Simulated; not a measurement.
# Charge state +1 of H_i (bond centre, by Br) in LiBr (Fm-3m), part 2 of 2

Aim: the structure, spin and electronic states of H_i (bond centre, by Br) in LiBr (Fm-3m) with charge +1. The model is a cell of 54 host atoms with 1 H put in.

Plane-wave PAW DFT, PBE; relaxation and single points of a defect supercell at fixed charge in a uniform background.

So far. Step 2 (Relaxing the atoms, PBE): Among the atoms that came to bonding distance: Br16–H55 1.71 Å (from 3.08).

## (3) Single point on the relaxed structure

Level of this step: plane-wave PAW DFT, PBE; single point of a charged defect supercell on the structure relaxed with PBE.

The relaxed structure is kept and the sampling changed to a 2×2×2 shifted mesh. This run also reports how far each state near the gap is spread.

The sampling is now a 2×2×2 shifted mesh.

Contents of qp1.point/input.yaml:

```yaml
crystal:
  checkpoint: "../qp1.relax_smeared.run"
  host: checkpoint
total_charge: 1
basis:
  ecutwfc: 420
  xc_grid: 2
hamiltonian:
  xc: pbe
kpoints:
  mp_grid: { grid: [2, 2, 2], shift: [0.5, 0.5, 0.5] }
scf:
  occupations: { method: fermi_dirac, width: 0.01 }
  max_iter: 80
output:
  forces: true
  eigenvalues: true
  charged_corrections:
    epsilon: 3.56
    static_epsilon: 12.63
    defect_position: [0.416667, 0.583333, 0.583333]
  eigenstates: { localisation: true }
  populations: true
  band_densities: [{ bands: [v1, v1] }, { bands: [c1, c1] }]
  write_density: true
  write_potential: true
  volumetric_format: npy
checkpoint:
  read: "../qp1.relax_smeared.run"
  write: "../qp1.point.run"
  compress: false
  write_wavefunctions: false
  write_every: 100000
```

Command:

```console
> dft run input.yaml --threads 4 --pin off --max-ram 7536MiB --backend cpu --events-out ev --progress --plain --runs-dir out
```

Numbers of over 12 decimals in the logs are rounded to 6 here.

The program printed:

```text
[...]
crystal.checkpoint: the structure is that of <dir>, a `relax` run, at its step 14: its result, under pbe at a charge of 1 e; 55 atoms read, 0 with a starting moment; crystal.structure_sha256 for this input is
[...]
Crystal: 55 atoms, lattice volume = 1128.480 Å³
Basis set: ecut = 420 eV, 22123 PW (Γ), exchange–correlation on 160×160×160 points (8 copies of the dense FFT grid, shifted against one another)
Bands: 190, of which v1, the nominal top of the filled ones, is band 135 counted from 1 (134 counted from 0)
Symmetry: 1 space group operations
[...]
k-points: 4 of 8 (time reversal used)
[...]
iter 1 solved again at ethr=1.44e-5 eV; its pass at ethr=3.10e-3 eV (dr2=3.90e-2 eV) is discarded
[...]
SCF iter   6: F=-80774.375920 eV  HF=-80774.375920 eV  |F-HF|=9.07e-9  |Δ(HF+E_count)|=   2.80e-7  Δρ=8.90e-7  dr2=1.67e-8  ethr=3.70e-11  ⟨swp⟩=9.0  Hψ=4266  notcnv=0
SCF 1 converged in 6 iterations: F = -80774.375920 eV  dr2 = 1.67e-8
[...]
SCF converged after 6 iterations
Free energy (F): -80774.375920 eV
[...]
Internal energy: -80774.375920 eV  (E = F + TS)
E sigma→0 (E₀):  -80774.375920 eV
Fermi energy:    4.317846 eV
[...]
--- Forces (eV/Å), atoms counted from 1 ---
  atom   1  Li     0.00040739    -0.00073374    -0.00007569
  atom   2  Br    -0.00470268    -0.00433494     0.01705398
  [... 9 atoms left out ...]
  atom  12  Br    -0.00774794    -0.00818887     0.00473935
  [... 3 atoms left out ...]
  atom  16  Br     0.10547913    -0.10207694     0.00032100
  [... 11 atoms left out ...]
  atom  28  Br    -0.10409274     0.10338927     0.00059451
  atom  29  Li     0.00192034    -0.00166544     0.00829163
  atom  30  Br     0.00389865    -0.00145298    -0.00015702
  [... 3 atoms left out ...]
  atom  34  Br    -0.00768833    -0.00882529    -0.00552699
  atom  35  Li    -0.00556205    -0.00488536     0.00027865
  [... 11 atoms left out ...]
  atom  47  Li     0.00185340    -0.01563804    -0.00014221
  [... 3 atoms left out ...]
  atom  51  Li     0.00186381    -0.00160183    -0.00824879
  [... 3 atoms left out ...]
  atom  55  H      0.00157747    -0.00401125    -0.00016218
  max |Σ_I F_I| component: 6.59e-6 eV/Å
--- Charged-cell corrections in eV (Makov–Payne, q = +1.000 e, ε = 3.560 of the electrons, 12.630 with the ions) ---
[...]
E_corr1          = +0.561065  (monopole, q²α_M/2εL)
  F Makov-Payne    = n/a  (the rows are of the electrons' constant alone; dft place-levels tells what screens the charge)
[...]
--- Band table (eV) ---
[...]
[... further k-points left out ...]
--- Löwdin populations: 55 sites ---
  site symbol       q [e]
     0     Li      2.3749
     1     Br      7.5507
  [... 9 atoms left out ...]
    11     Br      7.5534
  [... 3 atoms left out ...]
    15     Br      7.2679
  [... 11 atoms left out ...]
    27     Br      7.2627
    28     Li      2.3763
    29     Br      7.5480
  [... 3 atoms left out ...]
    33     Br      7.5534
    34     Li      2.3695
  [... 11 atoms left out ...]
    46     Li      2.3711
  [... 3 atoms left out ...]
    50     Li      2.3763
  [... 3 atoms left out ...]
    54      H      0.9046
  spilling = 0.006408 (of n_electrons = 270.000000)
--- Band densities, each state counted as filled ---
  window                                       electrons  max residual (eV)  cut levels
  bands: [v1, v1]                               2.000000             2.4e-9           0
  bands: [c1, c1]                               2.000000             4.0e-4           0
```

It took 74 s on 4 threads of Arm Neoverse V1, shared host; peak memory 3.8 GiB.

Under PBE at a 2×2×2 shifted mesh the largest force component on this structure is 0.11 eV/Å, so it isn't at rest in these settings.

States next to the filling edge at the first k-point, on the run's own zero (eigenstates.tsv). The participation number counts the atoms that a state is spread over, of 55; bands count from 0.

```tsv
spin	band	energy (eV)	occupation	participation	largest share on	share
both	129	1.854	2.00	21.7	Br8	0.10
both	130	1.885	2.00	23.5	Br12	0.05
both	131	1.885	2.00	26.7	Br40	0.09
both	132	1.895	2.00	25.6	Br34	0.06
both	133	1.980	2.00	29.5	Br8	0.05
both	134	2.005	2.00	29.0	Br36	0.05
both	135	6.624	0.00	8.7	H55	0.20
both	136	7.347	0.00	51.8	H55	0.03
both	137	7.802	0.00	51.3	Li31	0.03
both	138	8.052	0.00	48.7	Br32	0.03
both	139	8.095	0.00	52.5	Li3	0.03
```

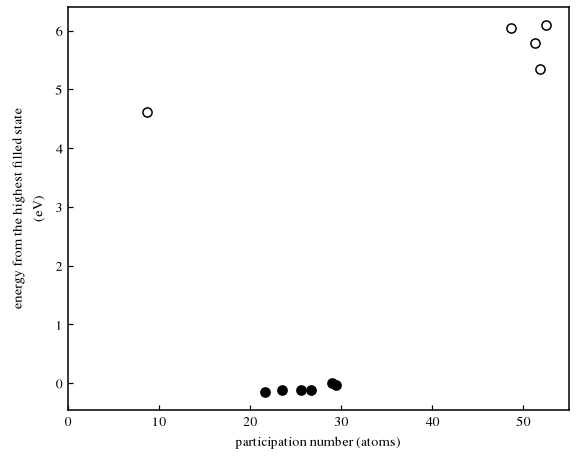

States next to the filling edge at the first k-point: energy against spread. Filled marks are occupied, open marks empty.

Under PBE at the first k-point of a 2×2×2 shifted mesh, the highest filled state is spread over 29 of 55 atoms, and the lowest empty one, 4.62 eV above it, is spread over 9 of 55 atoms.

Löwdin populations of the atoms near the centre, and their excess over far atoms of the same element, which can also hold differences between inequivalent host sites (the log counts sites from 0):

```tsv
atom	distance from the centre (Å)	electrons	excess
Br28	1.21	7.263	-0.288
H55	1.35	0.905	-
Li35	1.71	2.370	-0.003
Br16	2.83	7.268	-0.283
Br34	3.10	7.553	0.003
Br12	3.10	7.553	0.003
Br30	3.15	7.548	-0.003
Li51	3.18	2.376	0.003
```

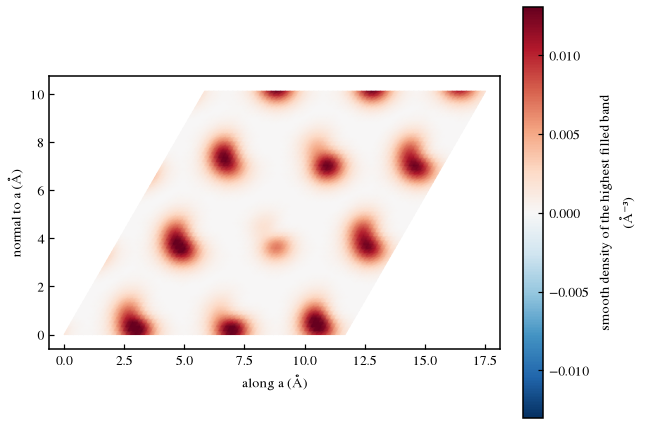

Smooth density of the highest filled band in the ac plane at fractional y = 0.583, through the centre.

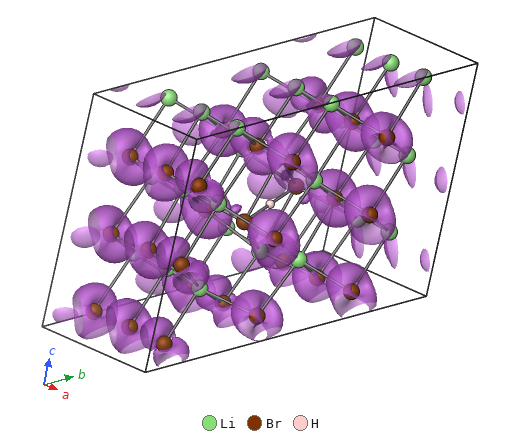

Surface of smooth density of the highest filled band = 0.0072 Å⁻³, which holds about 50 % of the integral of its size.

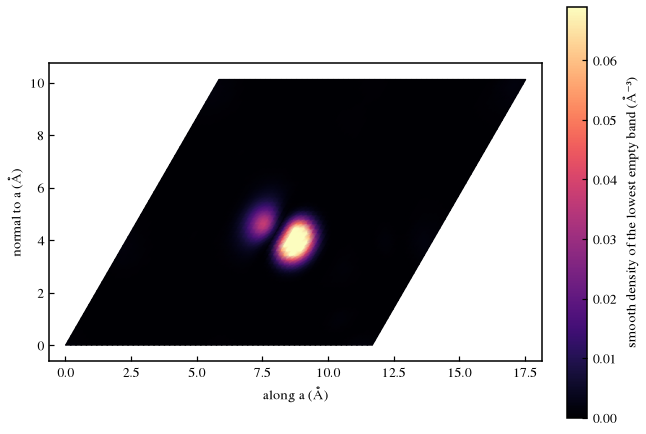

Smooth density of the lowest empty band in the ac plane at fractional y = 0.583, through the centre.

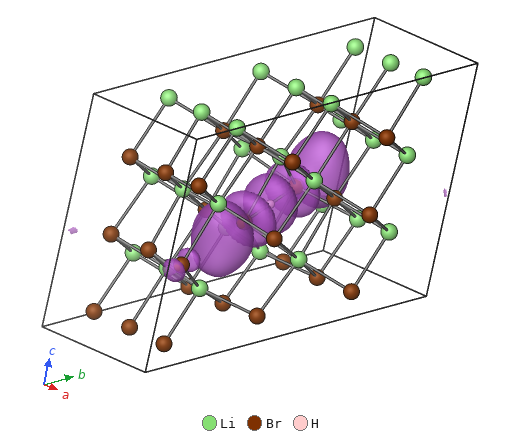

Surface of smooth density of the lowest empty band = 0.014 Å⁻³, which holds about 70 % of the integral of its size.

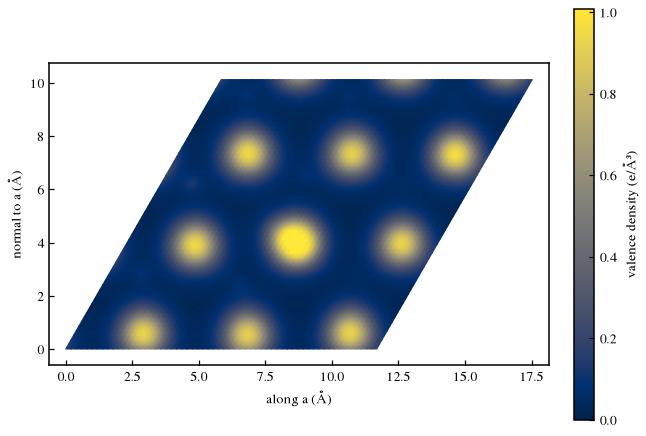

Valence density in the ac plane at fractional y = 0.583, through the centre. It is the smooth field of the valence electrons, not physical close to the nuclei.

From the caveats of place-levels on the PBE run of this state at a 2×2×2 shifted mesh, each cut to its opening words:

- charge +1: it parts from the run at its places by a charge that spreads by about 3 Å along one vector (1.7 Å or more is wide), by its potential at epsilon 3.56, taken for [...]
- charge +1: its alignment with the host at atomic sites is doubtful: the cell is too small to show whether the defect's potential has decayed: take a larger one
- charge +1: the far atoms show a dipole or second moment of the defect's charge, for which the correction takes or leaves out 0.127 eV: further moments aren't read, and [...]

## (4) Outcome

| Quantity | Value |
| --- | --- |
| charge | +1 |
| total moment | none, the run has no spin polarisation |
| energy gained in the first finished relaxation of this state as set up | 2.33 eV, from the start as set up |
| largest displacement from the places given at the start | 1.34 Å |
| neighbours of H55 | Br 1.70, Br 1.71, Li 2.37, Li 2.37, Br 3.40, Br 3.40, Br 3.40, Br 3.40 Å |
| highest filled state at the first k-point | spread over 29 of 55 atoms |
| lowest empty state at the first k-point | 4.62 eV above it, spread over 9 of 55 atoms |

At charge +1 the cell relaxes by 2.33 eV from its start (a figure that depends in part on that start) in its first finished relaxation; after the last one (PBE) atoms stand up to 1.34 Å from the places given at the start; at the first k-point the highest filled state is spread over 29 of 55 atoms and the lowest empty one lies 4.62 eV above it. place-levels (PBE) holds charge +1 at 0 μB. The energy fell by 2.327 eV from the randomly displaced start; against the sites as typed, H55 ends farthest off, by 1.34 Å, once the mean shift is taken out. H55 ends 1.35 Å from where it was put, so the defect's name tells the start alone. Against a neutral run at the same places, place-levels reads the difference in charge as wide (3.01 Å where it is widest against the cell, wide from 1.65 Å); the carrier so read can be that of either run. Keep in mind: PBE makes the gap too small and tends to spread out bound carriers; force components of up to 0.11 eV/Å remain in a run at the final settings.

[Logs are printed without paths, hosts, clocks, repeated set-up lines and the standing remarks that a program may print on its own settings, such as how far it seeks lower states.]

[Hosts, paths, dates, database ids (printed as entryN), source tags and the programs' standing remarks are cut or masked in the printed files.]

[A defect's name tells the site on which it was built; relaxed atoms can leave that site.]

[For some hosts the program warned that the k-mesh of the response run may be too coarse for force constants and the static dielectric constant; such warnings are not shown here.]
